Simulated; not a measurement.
## Run report: CH5BSi2, single-point calculation

System: CH5BSi2.
Method: RKS B3LYP-D4/def2-TZVPP.

The geometry is a minimum found at another level. The geometry comes from this level: PBE0-D4/def2-TZVP.

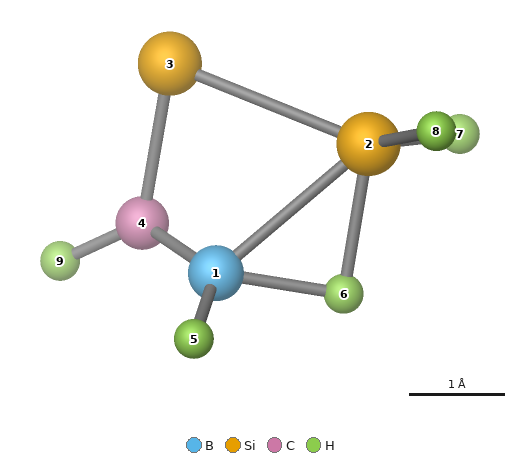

**Figure 1.** The input geometry (ball-and-stick view, seen at a tilt; atoms are numbered from 1 in the order of the input). Bond lengths as drawn: B–C 1.49 Å, B–H 1.20 to 1.38 Å, B–Si 2.11 Å, C–H 1.08 Å, C–Si 1.78 Å, H–Si 1.48 to 1.63 Å and Si–Si 2.38 Å.

Summary

- outcome: converged
- total energy: −17550.0771 eV
- mean-field energy: −17549.6827 eV
- dispersion energy: −0.3944 eV
- SCF solution under orbital rotations: stable
- hardware: 2 threads of Arm Neoverse V2, 95 GiB of memory available, shared host
- wall time: 3.9 s (CPU time 7.4 s)
- peak memory: 0.37 GiB

The input
```yaml
crystal:
  periodic: [false, false, false]
  atoms:
    - {symbol: B, position_ang: [-0.803386, 0.368396, 0.197271]}
    - {symbol: Si, position_ang: [0.660476, -0.588029, -0.980699]}
    - {symbol: Si, position_ang: [0.557616, -1.179023, 1.321823]}
    - {symbol: C, position_ang: [-0.137021, 0.445357, 1.523561]}
    - {symbol: H, position_ang: [-1.930477, 0.392271, -0.200781]}
    - {symbol: H, position_ang: [-0.092868, 0.855289, -0.877929]}
    - {symbol: H, position_ang: [1.965600, 0.074011, -1.218073]}
    - {symbol: H, position_ang: [0.219438, -1.299660, -2.208224]}
    - {symbol: H, position_ang: [-0.439379, 0.931387, 2.443033]}
basis:
  gaussian: {orbitals: def2-TZVPP}
hamiltonian: {xc: {name: B3LYP}, dispersion: d4}
```

Command:
```bash
dft run in.yaml --threads 2 --pin off --events-out ev --progress --plain --max-ram 4352MiB
```

The program's output
```
Functional definition: B3LYP
  name "B3LYP"
  cite "Stephens, Devlin, Chabalowski & Frisch, J. Phys. Chem. 98, 11623 (1994) doi:10.1021/j100096a001"
  cite "Becke, Phys. Rev. A 38, 3098 (1988) doi:10.1103/PhysRevA.38.3098"
  cite "Lee, Yang & Parr, Phys. Rev. B 37, 785 (1988) doi:10.1103/PhysRevB.37.785"
  cite "Vosko, Wilk & Nusair, Can. J. Phys. 58, 1200 (1980) doi:10.1139/p80-159"
  parameter a0 = 0.2
  parameter ax = 0.72
  parameter ac = 0.81
  exchange = (1 - a0 - ax)*slater_x + ax*b88_x + a0*exact_x
  correlation = (1 - ac)*vwn_rpa_c + ac*lyp_c
1226 factors; their error is unknown
mean field evaluation 1: about -17533.9642 eV, gradient 7.6e1 eV
mean field evaluation 2: about -17423.1498 eV, gradient 1.7e2 eV
mean field evaluation 4: about -17549.0313 eV, gradient 1.4e1 eV
mean field evaluation 8: about -17549.6674 eV, gradient 1.1e-1 eV
mean field evaluation 16: about -17549.6825 eV, gradient 1.7e-4 eV
mean field -17549.68248093 eV, -644.9389355722 hartree, gradient 3.1e-5 eV, S^2 0.000000; 0 other end points of the search recorded, 0 dependent functions left out
reference -17549.68274778 eV, -644.9389453786 hartree; 22, 22 occupied and 194, 194 virtual orbitals, 1226 factors
Total energy: -17550.07713901 eV, -644.9534389892 hartree
```
